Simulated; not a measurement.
# interstitial Cu in SiO2: molecular dynamics, part 3 of 3

Purpose: to see whether the interstitial stays in its void or moves on. The start is relaxed first. Runs: 300 steps of 1.5 fs under a Langevin thermostat at 600 K; 200 steps of 1 fs at constant energy, with velocities drawn for 840 K. The host cell (P4_12_12) has 24 atoms, cell charge +1; the extra atom is the last.

DFT LDA, plane waves, PAW, scalar-relativistic, no spin polarisation. Earlier steps stand in the parts before.

## 10. What the atoms did

The trajectory, every 15 steps (energies from step 0); msd is the mean square displacement from the start, the centre of mass held:

| time (fs) | T (K) | potential energy change (meV/atom) | total energy change (meV/atom) | msd O (Å²) | msd Cu (Å²) | msd Si (Å²) |
| --- | --- | --- | --- | --- | --- | --- |
| 0.0 | 840 | 0.0 | 0.00 | 0.000 | 0.000 | 0.000 |
| 15.0 | 606 | 29.2 | 0.17 | 0.020 | 0.001 | 0.008 |
| 30.0 | 637 | 25.4 | 0.13 | 0.047 | 0.001 | 0.015 |
| 45.0 | 795 | 5.6 | 0.03 | 0.064 | 0.008 | 0.033 |
| 60.0 | 655 | 23.2 | 0.18 | 0.086 | 0.023 | 0.040 |
| 75.0 | 657 | 23.0 | 0.19 | 0.110 | 0.042 | 0.051 |
| 90.0 | 610 | 28.7 | 0.13 | 0.139 | 0.066 | 0.059 |
| 105.0 | 616 | 27.9 | 0.17 | 0.165 | 0.090 | 0.066 |
| 120.0 | 632 | 26.1 | 0.25 | 0.175 | 0.117 | 0.073 |
| 135.0 | 705 | 17.0 | 0.15 | 0.194 | 0.150 | 0.084 |
| 150.0 | 636 | 25.4 | 0.08 | 0.212 | 0.185 | 0.084 |
| 165.0 | 712 | 16.1 | 0.14 | 0.213 | 0.212 | 0.080 |
| 180.0 | 661 | 22.4 | 0.14 | 0.225 | 0.227 | 0.069 |
| 195.0 | 684 | 19.5 | 0.12 | 0.224 | 0.237 | 0.069 |
| 200.0 | 682 | 19.7 | 0.13 | 0.223 | 0.242 | 0.068 |

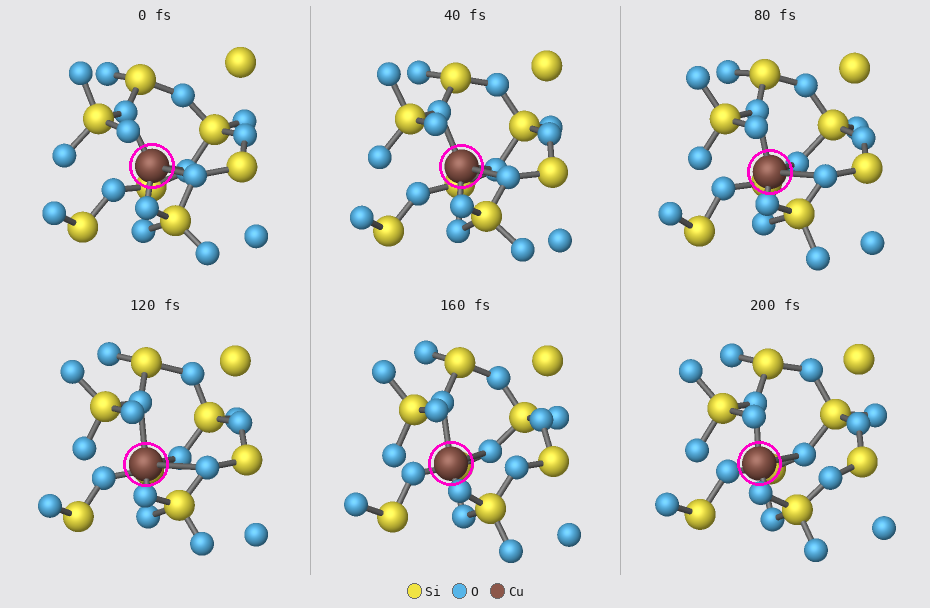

Six frames of the run, seen from a free direction. Each atom of the cell is drawn once, at one copy chosen for all pictures, so bonds across the cell's faces may be missing. Atoms are followed across the cell's faces. Sticks are the contacts of the first frame, kept unless stretched by 40 %.

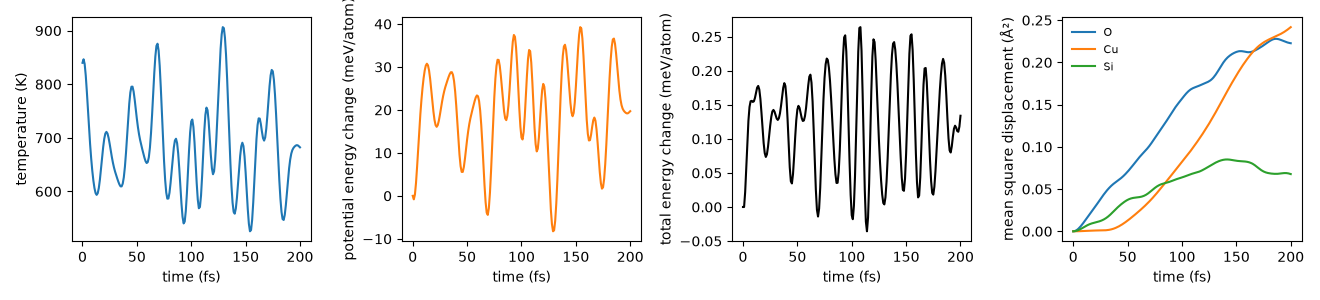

Traces against time; each panel has its own scale.

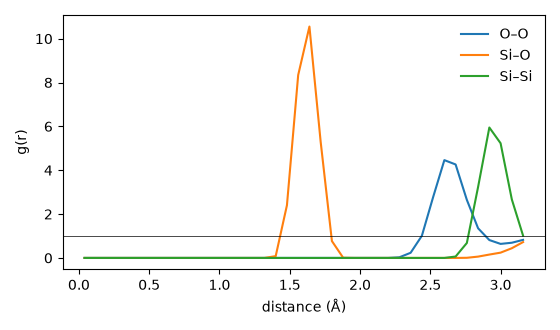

Pair distribution functions over the second half of the run, in bins of 0.08 Å, lightly smoothed, out to 3.2 Å.

First peaks of g(r) (not always the tallest), and, where a minimum follows, the mean number of second-named atoms round a first-named one up to the next minimum:

```
pair  peak (Å)  height  minimum (Å)  neighbours
 O–O      2.60     4.5            -           -
Si–O      1.64    10.6         1.96         4.0
```

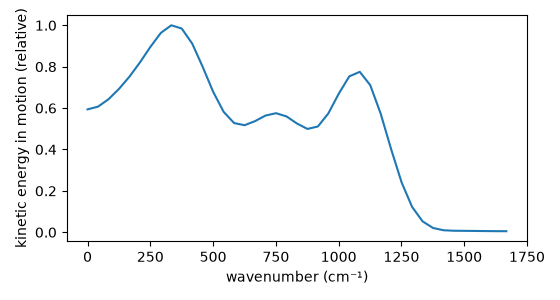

Power spectrum of the mass-weighted velocities; a run of 200 fs resolves no finer than about 330 cm⁻¹.

Maxima of the velocity power spectrum (cm⁻¹, relative height; resolution about 330 cm⁻¹): 330 (100), 750 (58), 1080 (78).

## 11. Frames from the trajectory

Extended XYZ, with forces in eV/Å:

```xyz
25
Lattice="-4.746 -4.746 0.000 4.746 -4.746 0.000 0.000 0.000 6.445" Properties=species:S:1:pos:R:3:forces:R:3 pbc="T T T" time_fs=50.0 T=735 dE=0.3281
Si    1.573   -3.266   -0.102    2.218    0.400   -0.442
Si    0.774   -0.926    1.624    2.007   -0.010   -1.792
Si   -1.545   -6.313    3.181   -1.226   -3.187   -0.581
Si    4.042   -4.076    4.618   -1.489    2.279    1.272
O     1.089   -4.011    1.168   -0.909   -3.050    2.499
O    -3.134   -5.976    2.946    1.567   -0.739    0.299
O    -1.024   -5.512    4.419    1.322    0.244    1.908
O     3.084   -3.636    5.890    0.645   -0.287    0.718
O    -1.294   -7.937    3.442   -0.927    1.802   -1.634
O    -0.590   -6.015    1.913   -0.002    0.808   -1.151
O     1.520   -1.685    0.287   -1.548    0.562    1.229
O     0.726   -3.431    5.055   -3.220   -1.208   -2.865
Si   -3.248   -3.330   -0.117    1.313    0.939    0.422
Si    0.973   -5.637    1.609   -0.074    1.486   -1.076
Si   -1.501   -1.675    3.102   -0.877   -0.744    3.715
Si   -0.800   -3.941    4.737    0.192    0.940    0.829
O    -3.659   -4.134    1.258   -0.973    0.734   -1.041
O     1.729   -5.891    3.011   -0.137    0.276   -1.021
O     4.020   -5.603    4.347   -0.837   -2.678   -1.436
O    -1.630   -3.762    6.131   -1.166    0.519    0.462
O    -1.681   -3.250    3.580    1.547    1.548   -0.965
O    -0.716   -1.446    1.776    0.406    0.254   -1.631
O     1.407   -6.438    0.249    0.065   -1.274    0.547
O     0.779   -8.300    4.884    1.013   -0.098    1.905
Cu   -1.426   -5.886    6.549    1.093    0.483   -0.168
25
Lattice="-4.746 -4.746 0.000 4.746 -4.746 0.000 0.000 0.000 6.445" Properties=species:S:1:pos:R:3:forces:R:3 pbc="T T T" time_fs=100.0 T=731 dE=0.3388
Si    1.578   -3.378   -0.127    0.972    0.626    2.103
Si    0.884   -0.951    1.567    1.666    0.550    2.201
Si   -1.495   -6.326    3.285   -1.510   -0.721   -0.646
Si    3.987   -4.103    4.769   -0.675    0.095   -2.127
O     0.905   -3.985    1.217    0.386    0.439   -0.504
O    -3.023   -5.930    3.043   -1.694    0.187   -1.810
O    -0.882   -5.509    4.549   -0.046   -1.500    0.934
O     3.109   -3.896    6.105   -0.851    0.941    0.283
O    -1.273   -7.897    3.462    0.365   -0.386    1.438
O    -0.830   -5.698    1.951    0.916   -0.421   -0.887
O     1.627   -1.756    0.364    0.329   -0.820   -0.893
O     0.752   -3.592    5.005    0.174    0.015   -0.112
Si   -3.318   -3.264    0.005    1.617    1.606   -0.336
Si    0.742   -5.509    1.626    2.062   -1.704   -1.285
Si   -1.445   -1.688    3.010   -0.843   -1.577    0.857
Si   -0.794   -3.954    4.857   -2.105    4.734   -0.718
O    -3.967   -4.124    1.188    1.059   -0.424    0.406
O     1.753   -6.029    2.751   -0.276    0.007    0.557
O     3.816   -5.615    4.275    0.532    0.693    0.628
O    -1.693   -3.192    6.120    0.988   -2.648   -1.294
O    -1.212   -3.264    3.408   -0.574   -0.009    0.871
O    -0.581   -1.451    1.700   -1.087   -0.318   -0.413
O     1.206   -6.434    0.297   -1.622    1.047    0.912
O     0.746   -8.430    5.073   -0.070   -0.354   -0.602
Cu   -1.327   -5.938    6.360    0.288   -0.059    0.436
25
Lattice="-4.746 -4.746 0.000 4.746 -4.746 0.000 0.000 0.000 6.445" Properties=species:S:1:pos:R:3:forces:R:3 pbc="T T T" time_fs=150.0 T=636 dE=0.6348
Si    1.611   -3.322    0.086   -1.905   -1.510   -1.361
Si    0.905   -0.794    1.550   -1.222   -0.853    0.241
Si   -1.625   -6.213    3.309   -2.260   -2.027   -1.153
Si    3.864   -4.048    4.791    0.587   -1.280    0.193
O     1.108   -4.164    1.407   -0.016    2.244   -1.565
O    -3.240   -6.096    2.925    2.093    0.529    1.228
O    -1.118   -5.323    4.522    0.177   -1.749    0.331
O     3.157   -3.776    6.268   -0.336   -0.110   -1.283
O    -1.479   -7.797    3.674    0.640   -0.227    0.749
O    -0.750   -6.059    1.950   -1.338    0.648   -0.117
O     1.557   -1.767    0.395    0.437    1.190   -0.251
O     0.653   -3.519    5.122    3.068    0.052    1.581
Si   -3.199   -3.235   -0.130    0.485    0.576    0.906
Si    0.749   -5.676    1.564    1.069   -0.866    0.155
Si   -1.520   -1.651    3.014   -0.611   -1.310   -3.181
Si   -0.843   -3.741    4.684    1.123   -0.142    1.769
O    -3.297   -4.043    1.283   -1.457   -0.197    0.024
O     1.637   -6.196    2.768    0.848   -0.693    0.533
O     3.735   -5.633    4.254    0.441    2.767    2.714
O    -1.580   -3.459    6.083   -2.236    1.624    0.039
O    -1.365   -3.292    3.288   -0.213    2.472   -1.338
O    -0.705   -1.206    1.644    0.624    0.593    0.429
O     0.900   -6.420    0.100    1.599   -1.839   -0.127
O     0.728   -8.685    5.137   -0.841    0.299   -0.641
Cu   -1.110   -5.998    6.337   -0.758   -0.195    0.122
25
Lattice="-4.746 -4.746 0.000 4.746 -4.746 0.000 0.000 0.000 6.445" Properties=species:S:1:pos:R:3:forces:R:3 pbc="T T T" time_fs=200.0 T=682 dE=0.4927
Si    1.504   -3.323    0.023    2.020    1.341   -0.190
Si    0.827   -0.826    1.680   -0.534    0.562   -1.398
Si   -1.688   -6.366    3.257    1.734   -0.826    0.133
Si    3.851   -4.130    4.876    0.793    2.401    0.597
O     0.841   -4.107    1.185   -0.635   -3.189    2.916
O    -3.199   -5.963    3.119   -1.902    0.342   -1.941
O    -1.085   -5.437    4.460    0.750    1.622    0.981
O     3.131   -3.568    6.296    0.373   -0.178   -1.056
O    -1.418   -7.885    3.635    0.293   -0.694    0.725
O    -0.832   -6.007    1.869    0.266    0.053    0.158
O     1.415   -1.720    0.379   -0.528    0.288    1.288
O     0.901   -3.701    5.074   -3.266   -0.350   -2.093
Si   -3.095   -3.249   -0.123   -3.204   -1.836   -0.174
Si    0.783   -5.756    1.585    0.050    1.494   -0.416
Si   -1.531   -1.579    3.039    0.116    2.993   -0.133
Si   -0.748   -3.780    4.635    4.193   -1.999   -1.997
O    -3.607   -4.045    1.233    1.744    0.298   -0.501
O     1.637   -6.378    2.808   -0.998    0.726   -0.446
O     3.449   -5.610    4.508    0.082   -0.061   -0.802
O    -1.651   -3.165    5.697   -0.437    0.458    2.542
O    -0.852   -2.959    3.242    0.625   -3.011    0.092
O    -0.832   -0.764    1.744    0.708   -1.684    1.840
O     1.272   -6.487    0.222   -0.576    1.200    0.127
O     0.742   -8.628    5.076   -1.006    0.140    0.473
Cu   -1.085   -6.106    6.359   -0.658   -0.092   -0.722
```

Reading of run 2. The temperature starts at 840 K and averages 682 K in the second half, where it ranges from 526 to 907 K. The total energy strays from its start by at most 0.26 meV/atom, 0.3 % of the mean kinetic energy, so a step of 1 fs is short enough over this time. The cutoff lies far under the datasets' advice, so the forces are not those of the functional. The atom that moves most swings out by 0.99 Å (the median distance to the nearest neighbour, bonds to H left out, is 1.59 Å), and none ends a neighbour distance from its start. The interstitial Cu25 strays up to 0.56 Å from where this run began and ends 0.56 Å from it (the host's drift taken out), so it has kept its site.

## 12. Summary of results

The summary covers parts 1 to 3.

| quantity | value |
| --- | --- |
| relaxation of the start | 4 moves, 0.965 eV lower |
| run 1: length | 300 steps of 1.5 fs |
| run 1: temperature, first and last step | 576 and 538 K |
| run 1: temperature, second half | mean 588 K, from 398 to 727 K |
| run 1: potential energy, second half | +76 meV/atom from this run's first step |
| run 1: mean square displacement, second half | Cu 0.049, O 0.044, Si 0.012 Å² |
| run 2: length | 200 steps of 1 fs |
| run 2: temperature, first and last step | 840 and 682 K |
| run 2: temperature, second half | mean 682 K, from 526 to 907 K |
| run 2: potential energy, second half | +20 meV/atom from this run's first step |
| run 2: largest change of the total energy | 0.26 meV/atom |
| run 2: mean square displacement, second half | O 0.201, Cu 0.175, Si 0.075 Å² |

What this shows: Mean temperatures of the second halves: 588 K, 682 K. In the last run: the interstitial Cu25 strays up to 0.56 Å from where this run began and ends 0.56 Å from it (the host's drift taken out), so it has kept its site. 200 fs on 25 atoms is far too short and small for converged averages. The charged cell sits in a uniform background, with no correction for images.

Wall time of the runs with 25 atoms in the input: LDA relaxation, 26 s; LDA dynamics run (2 runs), 4 to 15 min each. They ran on one thread of Arm Neoverse V1. Launch command: `dft run input.yaml --threads 1 --pin off --max-ram 3072MiB --backend cpu --events-out ev --progress --plain --runs-dir out`. This isn't a like-for-like benchmark. The machines were shared with other jobs. The program was a development build.
